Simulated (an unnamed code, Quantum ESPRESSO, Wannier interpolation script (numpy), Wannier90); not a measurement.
# SnSb: intrinsic spin Hall effect, part 2 of 2

Wanted: a Wannier model of SnSb with spin–orbit coupling and its spin Hall conductivity.

unnamed code; PBE, plane waves, spinors with spin–orbit coupling; Wannier interpolation.

So far. Step 2 (SCF on spinors): The run, held to time reversal, converged; its Fermi energy lies at 7.08 eV on this program's zero. Step 3 (Overlaps and projections): The run wrote the overlaps, projections and energies for the next step.

## 4. Interpolation on dense meshes

Level of this step: Wannier interpolation of PBE plane-wave DFT on spinors with spin-orbit coupling, PAW potentials; rigid bands, intrinsic parts (Wannier interpolation script (numpy)).

Now the model is summed over the zone. Several meshes show the convergence; the finer ones use the symmetry of the state to skip equivalent points.

A script picks the subspace from the projections, lowers the spread by a short descent, and takes spin and orbital operators from the orthonormalised projections. Pairs of states closer than 0.02 eV are damped in the spin and orbital sums (the key broadening serves the optics alone). Meshes are rounded to multiples of the Wannier mesh, and the results are averaged over the point group, which imposes its zeros and equalities. The tops of the windows are set anew from the energies on the Wannier mesh. 

The input, berry.in:

```
seed = w
model = projections
fermi_energy = 7.08142
temperature = 100
threads = 4
electrons = 9
meshes = 24 24 24  52 52 52  76 76 76
reduce_mesh = true
outer_window = -4.19 17.45
frozen_window = -4.19 9.52
subspace_iterations = 15
spread_steps = 150
start = atomic
broadening = 0.05
plane = -0.5 -0.0 -0.5  1 0 0  0 0 1
plane_points = 61
node_window = 0.2
node_mesh = 14
bands_file = bands.tsv
path = 0 0 0  0.5 0.5 0.5  0.70696881 0.29303119 0.5  0.5 -0.29303119 0.29303119  0.5 -0 -0  0 0 0
check_window = 1.5
```

The run is started by

```console
> python berry.py berry.in
```

The program printed:

```text
Wannier interpolation of Berry-phase quantities

 bands 50, functions 16, k-points 64 (4 4 4), neighbours 8
 states in the outer window: 24 to 28; frozen: 10 to 14
 subspace: Omega_I = 29.1096 A^2 after 15 iterations; least singular value of the projections 4.73e-01; spread descent 45 steps; share on the trial orbitals 0.9835
 total spread 36.3985 A^2
   n      centre (A)                     spread (A^2)
   1    0.0000    0.5474    4.0295     2.2221
   2    0.0000    0.5474    4.0295     2.2221
   3    0.0000    0.0430    2.7258     2.1132
   4    0.0000    0.0430    2.7258     2.1132
   5    0.0000    0.1947    3.7186     3.2048
   6    0.0000    0.1947    3.7186     3.2048
[...]
sums are averaged over 12 operations of the point group (6 with time reversal)
 Fermi level of the model for 9 electrons at 100 K: 6.9610 eV (-120 meV from the typed one)

 bands on the path within 1.5 eV of the Fermi level: miss against the run's own, r.m.s. 49.1 meV, largest 177 meV (395 levels)
 model ready after 3 s

 anomalous Hall conductivity at the Fermi level (S/cm)
   mesh            T = 0: yz          zx          xy    |  T: yz          zx          xy       seconds   points summed
   24   24   24          0.0         0.0         0.0  |         0.0         0.0         0.0       1.8     13824
   52   52   52          0.0         0.0         0.0  |         0.0         0.0         0.0       1.9     14784
   76   76   76          0.0         0.0         0.0  |         0.0         0.0         0.0       6.3     42880
 mesh 24 24 24: spin Hall z:xy x:yz y:zx     -27.6      17.0     178.1; orbital      87.0    -366.4    -299.6; Nernst   0.000   0.000   0.000
 mesh 52 52 52: spin Hall z:xy x:yz y:zx      -2.4      55.9     194.6; orbital      90.1    -342.4    -296.3; Nernst   0.000   0.000   0.000
 mesh 76 76 76: spin Hall z:xy x:yz y:zx       7.2      76.7     172.5; orbital      88.6    -338.4    -298.0; Nernst   0.000   0.000   0.000
 largest part removed by the averaging on the shifted mesh 24 24 24 (noise of model and mesh): ahc 3, shc 110, ohc 35

 at the Fermi level, T = 100 K: states below 9.000, density of states 1.109 /eV a cell
[...]
plasma energies xx yy zz (eV):    5.227    5.227    3.433
[...]
spin Hall conductivity ((hbar/e) S/cm); rows current, columns field
   x      -123.3        0.0        0.0
             0.0      123.3       76.7
             0.0     -172.5        0.0
   y         0.0      123.3      -76.7
           123.3        0.0        0.0
           172.5        0.0        0.0
   z         0.0        7.2        0.0
            -7.2        0.0        0.0
             0.0        0.0        0.0
 orbital (atom-centred) Hall conductivity ((hbar/e) S/cm); rows current, columns field
   x      -213.9        0.0        0.0
             0.0      213.9     -338.4
             0.0      298.0        0.0
   y         0.0      213.9      338.4
           213.9        0.0        0.0
          -298.0        0.0        0.0
   z         0.0       88.6        0.0
           -88.6        0.0        0.0
             0.0        0.0        0.0
 Berry curvature dipole D_ab:   0.0000   0.0422   0.0000  -0.0422   0.0000   0.0000   0.0000   0.0000   0.0000

[...]
curvature map on 61 x 61 points: largest |Omega| x y z (A^2)       24.9       23.2       45.3

 touching points of neighbouring bands within 0.2 eV: 1 found (1 s; the search isn't exhaustive)
    k (fractional)              lower band  E-EF (eV)  Chern number
  -0.2747  -0.2747  -0.0517        9      -0.166 line or unresolved

 done after 15 s
```

Elapsed: 15 s, on 4 threads of Arm Neoverse V1, shared host; peak memory 0.16 GiB.

Counting electrons on the dense mesh moves the Fermi energy by -120 meV from the typed one; the mesh and smearing of the self-consistent run and the miss of the model all enter. All sums of the script use the moved value.

The model follows the run's bands within 1.5 eV of the Fermi energy to 49 meV r.m.s. and 177 meV at worst, inside the 50 and 400 meV that were set as limits.

Wannier model against the run's bands. The electronic bands at the labelled points (eV, zero at the Fermi level of the self-consistent run; # counts the bands kept):

```csv
point,#5,#6,#7,#8,#9,#10,#11,#12
Γ,-1.23,-1.23,-0.33,-0.33,1.08,1.08,1.44,1.44
T,-2.71,-2.71,-2.36,-2.36,1.58,1.58,1.82,1.82
H2,-3.26,-3.25,-0.04,0.05,1.64,1.68,3.86,4.03
H0,-3.27,-3.26,0.00,0.10,1.67,1.71,3.87,4.05
L,-1.24,-1.24,-0.91,-0.91,2.44,2.44,3.20,3.20
Γ,-1.23,-1.23,-0.33,-0.33,1.08,1.08,1.44,1.44
```

The same for DFT:

```
point     #5     #6     #7     #8    #9   #10   #11   #12
    Γ  -1.23  -1.23  -0.33  -0.33  1.08  1.08  1.44  1.44
    T  -2.71  -2.71  -2.36  -2.36  1.58  1.58  1.81  1.81
   H2  -3.34  -3.32   0.02   0.13  1.72  1.76  3.68  3.85
   H0  -3.34  -3.32   0.02   0.13  1.72  1.76  3.68  3.85
    L  -1.25  -1.25  -0.91  -0.91  2.44  2.44  2.88  2.88
    Γ  -1.23  -1.23  -0.33  -0.33  1.08  1.08  1.44  1.44
```

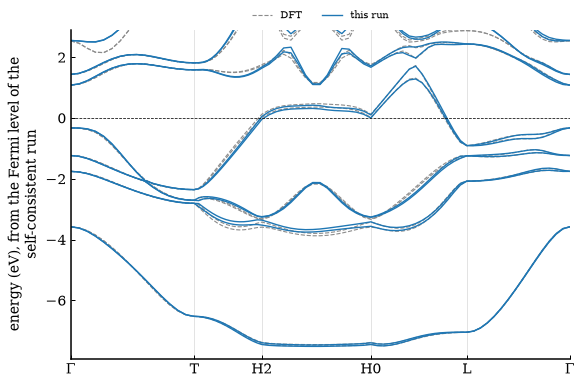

Electronic bands along the path; dashed: DFT.

On the meshes from coarse to fine the spin Hall component y:zx at 100 K reads 178, 195 and 172 (hbar/e) S/cm. The last step changes it by about 13 %, so the sum is not converged.

T = 100 K, mesh [76, 76, 76]. The spin Hall conductivity by shift of the Fermi energy, zero at the neutral filling; values in (hbar/e) S/cm:

```
shift of the Fermi energy (eV)   z:xy   x:yz  y:zx
                         -1.50    366    226   322
                         -1.25    354    142   211
                         -1.00   49.7    138   220
                         -0.75   10.8    135   175
                         -0.50   -102    220   243
                         -0.25  -77.6    158   192
                          0.00   7.20   76.7   172
                          0.25   51.8   12.2   102
                          0.50    124   -8.7  61.7
                          0.75    216   -5.7  50.5
                          1.00    305  -17.4  38.9
                          1.25    282   62.1   3.6
                          1.50    216     34  -129
```

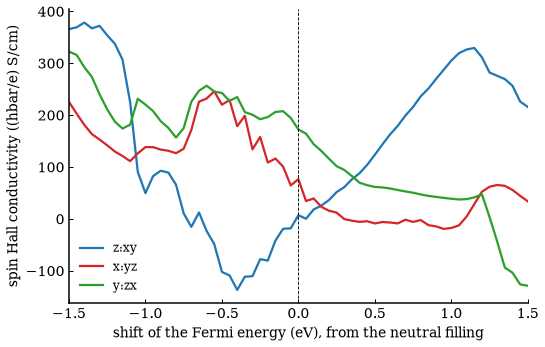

Spin Hall conductivity against shift of the Fermi energy.

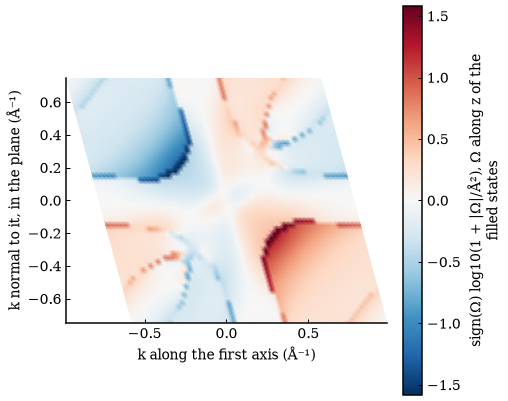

Sign(Ω) log10(1 + |Ω|/Å²), Ω along z of the filled states over k along [1.0, 0.0, 0.0] and k along [0.0, 0.0, 1.0].

Touching points found near the Fermi energy:

| k1 | k2 | k3 | lower band of the model | E - EF (eV) | Chern number (0: line or unresolved) |
| --- | --- | --- | --- | --- | --- |
| -0.2747 | -0.2747 | -0.0517 | 9 | -0.166 | 0 |

Lorentzian half width 0.05 eV; sound only where both levels lie in the frozen window. The interband conductivity by photon energy:

```
photon energy (eV)  Re xx = Re yy (S/cm)  Re zz (S/cm)
             0.000                   146           142
             0.500                   112           106
             1.000                   400           283
             1.500                  2148          2047
             2.000                  4313          2804
             2.500                  8102          5768
             3.000                  6165          7912
             3.500                  6493          9937
             4.000                  4836          7823
             4.500                  3935          4238
             5.000                  3065          4166
             5.500                  2042          3134
             6.000                  1745          2156
```

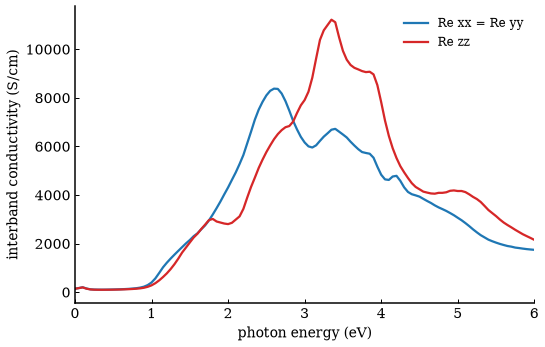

Interband conductivity, plotted against photon energy.

## 5. What came out

```yaml
spin_hall_conductivity_y_zx_spin_current_field_at_100_k: 172 (hbar/e) S/cm
wannier_functions: 16, miss along the path 49 meV r.m.s. near the Fermi energy
```

**Reading.** The spin Hall conductivity y:zx is 172 (hbar/e) S/cm (in doubt, see below). Within ±1.0 eV this spin Hall component is largest in size, about 257, with the Fermi energy shifted by -0.60 eV; away from zero shift the mesh wasn't checked. In doubt: the spin Hall value (not converged in the mesh; on the coarsest mesh the averaging over the point group removed a part that isn't small against it). The curvature on the map reaches about 45 Å². Only the intrinsic part is computed; wherever there are carriers, scattering adds side-jump and skew parts of either sign. The cell comes from a database of computed structures and need not be a phase that has been made.

[Logs and program files are shortened in this print: banners, set-up blocks, solver, clock and traceback lines can be left out without a mark of their own.]

[Logs are printed without paths, hosts, clocks, repeated set-up lines and the standing remarks that a program may print on its own settings, such as how far it seeks lower states.]

[Hosts, paths, dates, database ids (printed as entryN), source tags and the programs' standing remarks are cut or masked in the printed files.]

[Where a cell is said to come from a database of computed structures, the database is the Materials Project.]

[Lattice constants of own cells that a recipe calls measured were typed without a cited source.]

[This study's Quantum ESPRESSO runs used version 7.5.]
